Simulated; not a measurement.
**Taking charge from the 5s level of In⁺ in fractions**

Aim: follow energy and eigenvalue as charge leaves the 5s level of In⁺ bit by bit, and test Janak's theorem, Slater's transition state and the straight-line condition.

Method: scalar-relativistic Kohn-Sham, LDA (Slater exchange, Perdew-Wang correlation), spin-polarised, spherical densities, finite nucleus. Code: a radial shooting solver on a logarithmic mesh, Libxc functionals.

### Step 1. Starting point

```
element            : indium (Z = 49)
charge             : +1
electrons          : 48
configuration      : [Kr] 4d10 5s(up 1, down 1)
nuclear rms radius : 4.6156 fm
```

A shell typed twice in an input gives spin up, then spin down.

### Step 2. Start: [Kr] 4d10 5s(up 1, down 1)

Input:

```text
Z 49
configuration [Kr] 4d10 5s1 5s1
relativity scalar-relativistic
functional lda,pw
spin polarised
nucleus finite rms 4.6156 fm
c 137.035999084
```

### Step 3. 0.125 electron removed from 5s

Input:

```text
Z 49
configuration [Kr] 4d10 5s1 5s0.875
relativity scalar-relativistic
functional lda,pw
spin polarised
nucleus finite rms 4.6156 fm
c 137.035999084
```

### Step 4. 0.25 electron removed from 5s

Input:

```text
Z 49
configuration [Kr] 4d10 5s1 5s0.75
relativity scalar-relativistic
functional lda,pw
spin polarised
nucleus finite rms 4.6156 fm
c 137.035999084
```

### Step 5. 0.375 electron removed from 5s

Input:

```text
Z 49
configuration [Kr] 4d10 5s1 5s0.625
relativity scalar-relativistic
functional lda,pw
spin polarised
nucleus finite rms 4.6156 fm
c 137.035999084
```

### Step 6. 0.5 electron removed from 5s

Input:

```text
Z 49
configuration [Kr] 4d10 5s1 5s0.5
relativity scalar-relativistic
functional lda,pw
spin polarised
nucleus finite rms 4.6156 fm
c 137.035999084
```

### Step 7. 0.625 electron removed from 5s

Input:

```text
Z 49
configuration [Kr] 4d10 5s1 5s0.375
relativity scalar-relativistic
functional lda,pw
spin polarised
nucleus finite rms 4.6156 fm
c 137.035999084
```

### Step 8. 0.75 electron removed from 5s

Input:

```text
Z 49
configuration [Kr] 4d10 5s1 5s0.25
relativity scalar-relativistic
functional lda,pw
spin polarised
nucleus finite rms 4.6156 fm
c 137.035999084
```

### Step 9. 0.875 electron removed from 5s

Input:

```text
Z 49
configuration [Kr] 4d10 5s1 5s0.125
relativity scalar-relativistic
functional lda,pw
spin polarised
nucleus finite rms 4.6156 fm
c 137.035999084
```

### Step 10. 1 electron removed from 5s

Input:

```text
Z 49
configuration [Kr] 4d10 5s1 5s0
relativity scalar-relativistic
functional lda,pw
spin polarised
nucleus finite rms 4.6156 fm
c 137.035999084
```

**Question.** What will these runs give? Wanted: for each run, removed; E − E(0); eigenvalue; E minus straight line.

**Answer**, as computed:

| removed (e) | E − E(0) (eV) | eigenvalue (eV) | E minus straight line (eV) |
| --- | --- | --- | --- |
| 0 | 0.000 | -15.302 | 0.000 |
| 0.125 | 1.976 | -16.319 | -0.451 |
| 0.25 | 4.079 | -17.344 | -0.774 |
| 0.375 | 6.311 | -18.374 | -0.969 |
| 0.5 | 8.672 | -19.410 | -1.035 |
| 0.625 | 11.163 | -20.449 | -0.971 |
| 0.75 | 13.784 | -21.489 | -0.777 |
| 0.875 | 16.535 | -22.529 | -0.454 |
| 1 | 19.415 | -23.564 | 0.000 |

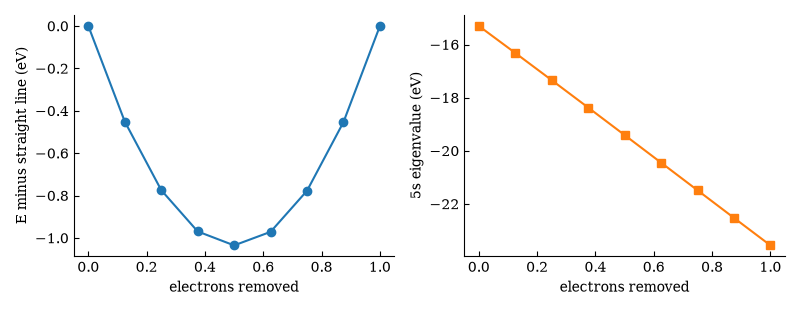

Left: the energy against the straight line between the ends. Right: the eigenvalue of the level emptied.

In words: Removing the whole electron costs 19.415 eV, against 15.302 eV from minus the starting eigenvalue. Slater's transition state, half an electron removed, gives 19.410 eV. The trapezoid integral of minus the eigenvalue gives 19.418 eV over the range, against 19.415 eV from the energies (Janak's theorem; approximate here, since the scalar-relativistic density holds large components alone). The eigenvalue moves by 8.26 eV per electron. E bends below the straight line by 1.04 eV at 0.5 electron removed: the delocalisation error of the functional. NIST lists 18.870 eV (measured) for the ionisation energy of In⁺.

**Sources of the measured values.**

From NIST: ionisation energy of In⁺ 18.8704 eV.

Timing: 9 timed runs behind this needed 0.23 to 0.25 s of wall time each (median 0.24 s), on one thread (processor not recorded).
